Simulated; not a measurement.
## Run report: C, single-point calculation

System: C (P6/mmm, 2 atoms in the cell).
Method: DFT r2SCAN, scalar-relativistic, plane waves, PAW, spin-polarised.

The structure derives from a Materials Project entry. Figures and captions count atoms from 1; the log counts them from 0 in places.

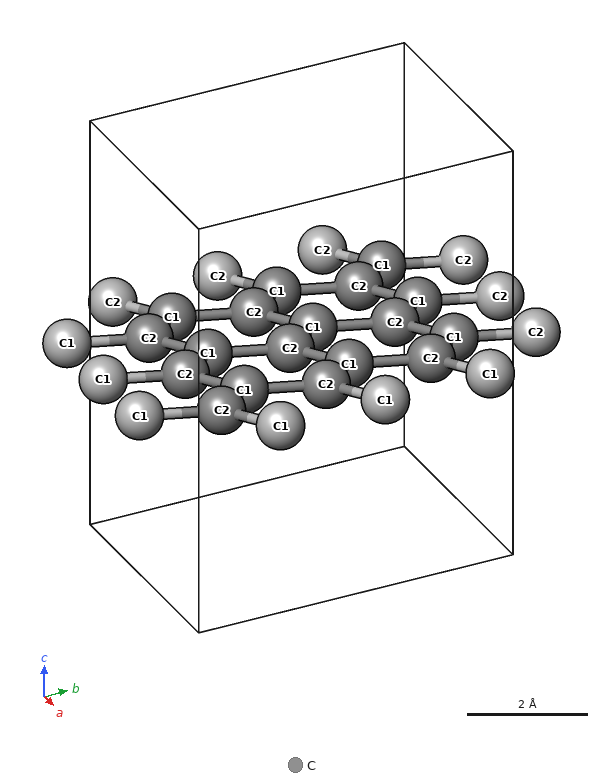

Fig. 1: The structure (ball-and-stick view of the 3 × 3 repeat of the cell, with the vacuum cut short, seen slightly off an axis; neighbours outside the cell are drawn fainter; atoms are numbered from 1 in the order of the input). An atom can appear more than once, as a periodic image. Near neighbours in the periodic cell (some may lie outside the picture): C has 3 C at 1.42 Å.

The input:
```yaml
crystal:
  lattice:
    - [2.4561701622, 0.0, 0.0]
    - [-1.2280850811, 2.1271057565, 0.0]
    - [0.0, 0.0, 8.52380336]
  atoms:
    - { symbol: C, position: [0.33333333, 0.66666667, 0.0], spin: 1.0 }
    - { symbol: C, position: [0.66666667, 0.33333333, 0.0], spin: 1.0 }
basis:
  ecutwfc: 500
kpoints:
  mp_grid: { grid: [12, 12, 2] }
hamiltonian:
  xc: r2scan
scf:
  occupations: { method: gaussian, width: 0.1 }
  lower_state_search: "off"
output:
  forces: true
  stress: true
  eigenvalues: true
  populations: true
magnetization:
  spin_polarized: true
```

Launched with:
```bash
dft run input.yaml --threads 2 --pin off --max-ram 5120MiB --backend cpu --events-out ev --progress --plain --runs-dir out
```

The program's output:
```
Engine: dft, x86_64-unknown-linux-gnu
Pseudopotentials: kind: paw
Pseudopotential: C, paw, valence charge 4, recommended cutoff 500 eV (meta_gga), C.paw
Functional definition: r2SCAN
  parameter k0 = 0.174
  parameter k1 = 0.065
  parameter a1 = 4.9479
  exchange = r2scan_x(k0 = k0, k1 = k1, a1 = a1)
  correlation = r2scan_c
Crystal: 2 atoms, lattice volume = 44.533 Å³
Basis set: ecut = 500 eV, 1141 PW (Γ), exchange–correlation on 72×72×256 points (64 copies of the dense FFT grid, shifted against one another)
Bands: 9, of which v1, the nominal top of the filled ones, is band 4 counted from 1 (3 counted from 0)
Symmetry: 24 space group operations
Space group: P6/mmm (ITA 191), of the structure as read, at distance tolerance 3.5e-5 Å
Magnetic group: BNS 191.233 (UNI 1463), of the structure as read, at distance tolerance 3.5e-5 Å
k-points: 38 of 288
Non-local potential: C, projectors of the file, l = 0: 2, l = 1: 2, l = 2: 1
PAW form: soft (Blöchl's): semilocal exchange-correlation on the pseudo side does not see the compensation charge
PAW frozen core: C, regenerated for the run's functional (the file was generated under x = pbe(κ = 0.804, μ = 0.2195149727645171), c = pbe(β = 0.06672455060314922))
PAW one-centre angular grid: C, 302 points (default); XC on 239 of its mesh's 2573 points in the sphere
Initial density: superposition of atomic densities (neutral atoms: chi_scale 0, normalization atom)
Starting moments: Σ|m| = 2 μB on 2 of 2 sites
Initial wavefunctions: pseudopotential atomic-orbital guess
Functional: x = r2scan, c = r2scan; τ floored in thin density (d = 2e-4 eV/Å³)
SCF iter   1: F=-502.829972 eV  HF=-503.073620 eV  |F-HF|=2.44e-1  |Δ(HF+E_count)|=         —  Δρ=7.73e-2 (↑4.58e-2 ↓7.73e-2)  dr2=2.51e0  dr2_τ=1.81e-1  dr2_m=1.00e0  M=0.028 μB ∫|m|=0.065 μB  β_m=0.30  ethr=3.10e-3  ⟨swp⟩=6.2  Hψ=5040  notcnv=0
preconditioner: auto → none  [insulator: Δε(μ)=0.749 eV  Ē_g=20.503 eV  σ=0.100 eV  W_gap=1.00  n_scr=4 (ndim 8)  ℏωp=15.7 eV  f_vac=0.524  D(μ)=0.00/eV (n_scr^D=0)  ε∞_Penn≈1.6]
SCF iter   2: F=-503.138109 eV  HF=-502.925595 eV  |F-HF|=2.13e-1  |Δ(HF+E_count)|=   1.48e-1  Δρ=5.18e-2 (↑3.23e-2 ↓5.18e-2)  dr2=8.68e-1  dr2_τ=5.19e-3  dr2_m=5.02e-1  M=0.028 μB ∫|m|=0.052 μB  β_m=0.30  ethr=3.10e-3  ⟨swp⟩=2.5  Hψ=1904  notcnv=0  defer=72  κ⁻¹=1.0e0(r=1)
SCF iter   3: F=-503.288649 eV  HF=-502.986546 eV  |F-HF|=3.02e-1  |Δ(HF+E_count)|=   6.10e-2  Δρ=2.52e-2 (↑2.52e-2 ↓2.47e-2)  dr2=1.58e-2  dr2_τ=1.67e-3  dr2_m=2.43e-1  M=0.028 μB ∫|m|=0.054 μB  β_m=0.30  ethr=3.10e-3  ⟨swp⟩=3.2  Hψ=1663  notcnv=0  defer=73  κ⁻¹=1.7e-3(r=2)
SCF iter   4: F=-503.291658 eV  HF=-503.146240 eV  |F-HF|=1.45e-1  |Δ(HF+E_count)|=   1.60e-1  Δρ=1.72e-2 (↑1.71e-2 ↓1.72e-2)  dr2=1.07e-3  dr2_τ=2.18e-4  dr2_m=1.19e-1  M=0.028 μB ∫|m|=0.046 μB  β_m=0.30  ethr=1.97e-4  ⟨swp⟩=3.0  Hψ=1733  notcnv=0  defer=74  κ⁻¹=1.7e-4(r=3)
SCF iter   5: F=-503.293192 eV  HF=-503.221642 eV  |F-HF|=7.16e-2  |Δ(HF+E_count)|=   7.54e-2  Δρ=1.20e-2 (↑1.20e-2 ↓1.20e-2)  dr2=1.13e-5  dr2_τ=1.01e-4  dr2_m=5.86e-2  M=0.028 μB ∫|m|=0.041 μB  β_m=0.30  ethr=1.34e-5  ⟨swp⟩=2.1  Hψ=1188  notcnv=0  defer=73  κ⁻¹=6.2e-7(r=4)
SCF iter   6: F=-503.294071 eV  HF=-503.258581 eV  |F-HF|=3.55e-2  |Δ(HF+E_count)|=   3.69e-2  Δρ=8.43e-3 (↑8.43e-3 ↓8.42e-3)  dr2=7.63e-7  dr2_τ=5.13e-5  dr2_m=2.90e-2  M=0.028 μB ∫|m|=0.037 μB  β_m=0.33  ethr=1.41e-7  ⟨swp⟩=3.1  Hψ=1380  notcnv=0  defer=73
Mixer restart at iter 6: flushing history
spin-set hold released at iteration 6 (site moments contracting): the magnetisation degrees of freedom join the quasi-Newton model from the next iteration; the mixer history was flushed
SCF iter   7: F=-503.294666 eV  HF=-503.278197 eV  |F-HF|=1.65e-2  |Δ(HF+E_count)|=   1.96e-2  Δρ=5.73e-3 (↑5.73e-3 ↓5.73e-3)  dr2=4.09e-7  dr2_τ=2.51e-5  dr2_m=1.34e-2  M=0.027 μB ∫|m|=0.033 μB  β_m=1.20  ethr=1.25e-9  ⟨swp⟩=13.1  Hψ=5862  notcnv=0  κ⁻¹=1.0e0(r=1)
SCF iter   8: F=-503.296077 eV  HF=-503.295927 eV  |F-HF|=1.50e-4  |Δ(HF+E_count)|=   1.77e-2  Δρ=4.92e-4 (↑4.75e-4 ↓4.92e-4)  dr2=2.20e-7  dr2_τ=7.76e-6  dr2_m=9.53e-5  M=0.011 μB ∫|m|=0.013 μB  β_m=1.20  ethr=5.12e-9  ⟨swp⟩=5.4  Hψ=2063  notcnv=0  defer=1  κ⁻¹=7.7e-4(r=2)
SCF iter   9: F=-503.296148 eV  HF=-503.296069 eV  |F-HF|=7.85e-5  |Δ(HF+E_count)|=   1.42e-4  Δρ=3.28e-4 (↑3.15e-4 ↓3.28e-4)  dr2=1.56e-7  dr2_τ=3.52e-6  dr2_m=4.21e-5  M=0.008 μB ∫|m|=0.009 μB  β_m=0.47  ethr=2.75e-9  ⟨swp⟩=3.8  Hψ=1356  notcnv=0  defer=10  κ⁻¹=2.8e-4(r=3)
SCF iter  10: F=-503.296211 eV  HF=-503.296190 eV  |F-HF|=2.11e-5  |Δ(HF+E_count)|=   1.20e-4  Δρ=4.66e-5 (↑4.15e-5 ↓4.66e-5)  dr2=3.29e-8  dr2_τ=9.00e-8  dr2_m=7.71e-7  M=0.001 μB ∫|m|=0.001 μB  β_m=1.18  ethr=1.25e-9  ⟨swp⟩=6.9  Hψ=4702  notcnv=0  κ⁻¹=2.1e-6(r=4)
SCF iter  11: F=-503.296213 eV  HF=-503.296208 eV  |F-HF|=4.61e-6  |Δ(HF+E_count)|=   1.81e-5  Δρ=2.13e-5 (↑2.13e-5 ↓1.93e-5)  dr2=2.53e-9  dr2_τ=1.06e-8  dr2_m=1.67e-7  M=-0.000 μB ∫|m|=0.001 μB  β_m=0.96  ethr=4.11e-10  ⟨swp⟩=7.9  Hψ=3966  notcnv=0  κ⁻¹=9.2e-7(r=5)
SCF iter  12: F=-503.296213 eV  HF=-503.296211 eV  |F-HF|=2.02e-6  |Δ(HF+E_count)|=   2.96e-6  Δρ=3.70e-6 (↑3.70e-6 ↓1.86e-6)  dr2=1.93e-9  dr2_τ=5.24e-11  dr2_m=1.95e-9  M=-0.000 μB ∫|m|=0.000 μB  β_m=0.64  ethr=3.17e-11  ⟨swp⟩=6.8  Hψ=3481  notcnv=0  κ⁻¹=1.2e-7(r=6)
iter 13 did not close the SCF: its close was put off for a magnetic moment that had not settled (scf_convergence_deferred on its scf_iter line)
SCF iter  13: F=-503.296213 eV  HF=-503.296213 eV  |F-HF|=4.40e-7  |Δ(HF+E_count)|=   1.63e-6  Δρ=1.26e-6 (↑1.26e-6 ↓9.17e-7)  dr2=4.54e-10  dr2_τ=2.42e-11  dr2_m=1.26e-10  M=0.000 μB ∫|m|=0.000 μB  β_m=1.20  ethr=2.42e-11  ⟨swp⟩=5.6  Hψ=3297  notcnv=0  κ⁻¹=1.0e-8(r=7)
iter 14 did not close the SCF: its close was put off for a magnetic moment that had not settled (scf_convergence_deferred on its scf_iter line)
SCF iter  14: F=-503.296213 eV  HF=-503.296213 eV  |F-HF|=5.87e-10  |Δ(HF+E_count)|=   4.54e-7  Δρ=3.67e-7 (↑3.67e-7 ↓3.46e-7)  dr2=1.38e-12  dr2_τ=3.74e-12  dr2_m=5.06e-11  M=-0.000 μB ∫|m|=0.000 μB  β_m=0.75  ethr=5.68e-12  ⟨swp⟩=2.0  Hψ=2844  notcnv=0  κ⁻¹=1.1e-9(r=8)
SCF iter  15: F=-503.296213 eV  HF=-503.296213 eV  |F-HF|=1.54e-10  |Δ(HF+E_count)|=  7.88e-10  Δρ=7.19e-8 (↑6.83e-8 ↓7.19e-8)  dr2=2.57e-13  dr2_τ=1.90e-13  dr2_m=1.75e-12  M=-0.000 μB ∫|m|=0.000 μB  ethr=1.00e-12  ⟨swp⟩=1.4  Hψ=2326  notcnv=0
WARN: the starting moments were not kept: the SCF closed with an absolute magnetisation of 5.9e-7 μB, where they sum to 2 μB in size (2 sites). That is at most 0.1 of that sum. Measured as dr2_m measures the in/out step, that magnetisation stands 2.1e-13 eV from none, at or under the dr2_threshold of 1.0e-7 eV: it is no larger than a step whose dr2_m would equal this threshold. The system may hold no moment; this SCF shows only that its start led to no more than that. To try another start: raise the starting moments (crystal.atoms[].spin, magnetization.per_species, magnetization.initial_magnetization, or on a non-collinear deck that types none of these the spinor_matrix: blocks that start its atoms; where the total moment is fixed, keep their sum and leave initial_magnetization as it is; typed ones take the place of any that the run laid by itself, positive ones on a crystal's lanthanoids without a Hubbard term where scf.initial_density.shell_occupations: [] is typed) or, if the notice of its spin-set hold's release reads "site moments contracting" or "site moments show no strong build", lengthen the hold (scf.mixing.spin_hold: { on: { confirm: 4 } }). Each may lead to a state that holds a moment. A second SCF, from the converged charge density, with the starting moments and any scf.initial_density.shell_occupations laid on it anew, would have followed, and was not run: the deck does not ask for one (magnetization.retry_lost_moments is false, the default). To let it run, set magnetization.retry_lost_moments: true and run the deck again, where that key's refused combinations let it; where memory then withholds it, that run's warning says so.
SCF 1 converged in 15 iterations: F = -503.296213 eV  dr2 = 2.57e-13
  greatest PAW one-centre occupation: 0.687 electrons in one spin orbital (limit 2), on the C atom at site 1 (counted from 0), in its partial waves of l = 0
```

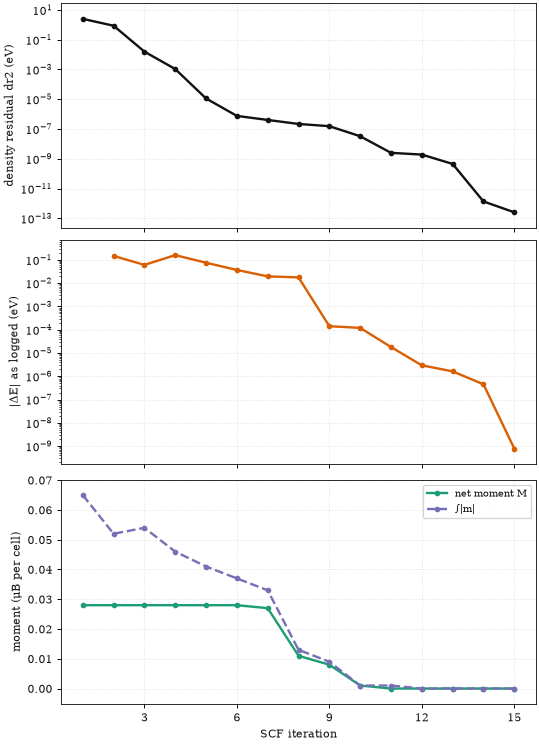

Fig. 2: Convergence of the self-consistent field: density residual dr2, size of the energy change and magnetic moment against the SCF iteration. The residual falls at every step. The net moment stays at 0.0 μB per cell, and ∫|m| falls to zero.

```
this state was not tested for a lower state beside it, because the mixer in use, unlike msr1, does not test its closes by its own steps (another_mixer; see scf.mixing.algorithm and scf.lower_state_search)
SCF converged after 15 iterations
Magnetization: -0.0000 μB (4.0000 up, 4.0000 down)
Absolute magnetization: 0.0000 μB (∫|ρ↑−ρ↓|, with the PAW one-centre terms)
Spin contamination: 0.0000 ħ² per cell (⟨S²⟩ above its minimum at these occupations)
Per-site moments (μB) at R_I (Å): [(-5.844961025396545e-8, 0.5849540830351), (-5.8449610270268783e-8, 0.5849540830351)]
Free energy (F): -503.296213 eV
Harris-Foulkes:  -503.296213 eV  (|F-HF|=1.54e-10)
Internal energy: -503.294646 eV  (E = F + TS)
E sigma→0 (E₀):  -503.295429 eV
Entropy (-TS):   -0.001567 eV (-0.784 meV/atom)
Fermi energy:    0.207210 eV
--- Per-component energies (eV) ---
  E_band       = -76.674234
  E_kinetic    = 181.723888
  E_local      = -1204.845241  (includes V_loc(G=0)·N_el)
  E_nonlocal   = 53.892898
  E_hartree    = 514.728595
  E_xc         = -94.348976
  E_vxc        = -130.813376  (∫ρ·V_xc dr)
  E_paw        = -201.760529  (= ΣΔE_a)
  E_vpaw       = -13.511271  (= ΣTr[D̂ρ^β])
  E_aug_tail   = 0.000011  (compensation charges beyond the density's cutoff)
  E_vtau       = 7.421664  (kinetic-family band-sum trace: ∫τ·v_τ [+ j·A + Jᵃ·Aᵃ] dr)
  E_ewald      = 247.364256
  E_core_change = -0.049547  (= ΣΔE_core)
  E_smearing   = -0.001567  (= −TS)
  E_closure    = 0.000000  (closes the sum)
  Σ components = -503.296213   (vs F -503.296213, Δ=0.00e0)
--- Forces (eV/Å), atoms counted from 1 ---
  atom   1  C      0.00000000    -0.00000000     0.00000000
  atom   2  C      0.00000000     0.00000000     0.00000000
  max |Σ_I F_I| component: 1.48e-16 eV/Å
--- Stress (GPa, compression-positive) ---
       -0.040586       0.000000       0.000000
        0.000000      -0.040586       0.000000
        0.000000       0.000000      -0.000121
  P = ⅓ Tr σ = -0.0271 GPa (-0.271 kbar)
--- Band table (eV; the first three rows and the last of 76) ---
  k-point 0 ↑: bands = ["-20.6673", "-7.9423", "-3.0556", "-3.0556", "3.5679", "6.0176", "7.4932", "8.9474", "8.9474"]
  k-point 1 ↑: bands = ["-20.6674", "-7.9426", "-3.0557", "-3.0557", "4.3220", "4.3745", "8.9474", "8.9474", "9.6531"]
  k-point 2 ↑: bands = ["-20.4930", "-7.7337", "-3.7580", "-3.4177", "3.7955", "6.2402", "7.7086", "9.0367", "9.6893"]
  k-point 37 ↓: bands = ["-13.3369", "-13.3369", "-10.9877", "0.2072", "0.2072", "11.3114", "13.8987", "13.8987", "14.5155"]
--- Löwdin populations: 2 sites ---
  site symbol       q [e]    m [muB]
     0      C      3.9564    -0.0000
     1      C      3.9564    -0.0000
  spilling = 0.010911 (of n_electrons = 8.000000)
```

File populations.tsv:
```
# site	symbol	l	j	q_up	q_dn
# orbitals = lowdin
# n_electrons = 8.000000
# spilling = 0.010911
0	C	0_2S	-	0.456115	0.456115
0	C	1_2P	-	1.522064	1.522064
1	C	0_2S	-	0.456115	0.456115
1	C	1_2P	-	1.522064	1.522064
```

Key numbers:

| quantity | value |
| --- | --- |
| outcome | converged |
| space group (tolerance 0.01 Å) | P6/mmm (191) |
| electrons treated | 8 |
| free energy | −503.2962 eV |
| Fermi energy | 0.207 eV |
| gap on the k-point mesh | none (metallic) |
| net moment of the cell | 0.00 μB |
| integrated absolute moment | 0.00 μB |
| pressure | −0.03 GPa |
| largest force (length of the vector) | under 0.001 eV/Å |
| hardware | 2 threads of Intel Xeon (Sapphire Rapids), 32 GiB of memory available, shared host |
| wall time | 4.7 s (CPU time 8.6 s) |
| peak memory | 0.45 GiB |

Notes:

The electronic state found may not be the lowest one. Warnings of the run: some starting moments were not kept; the state was not tested for a lower one.
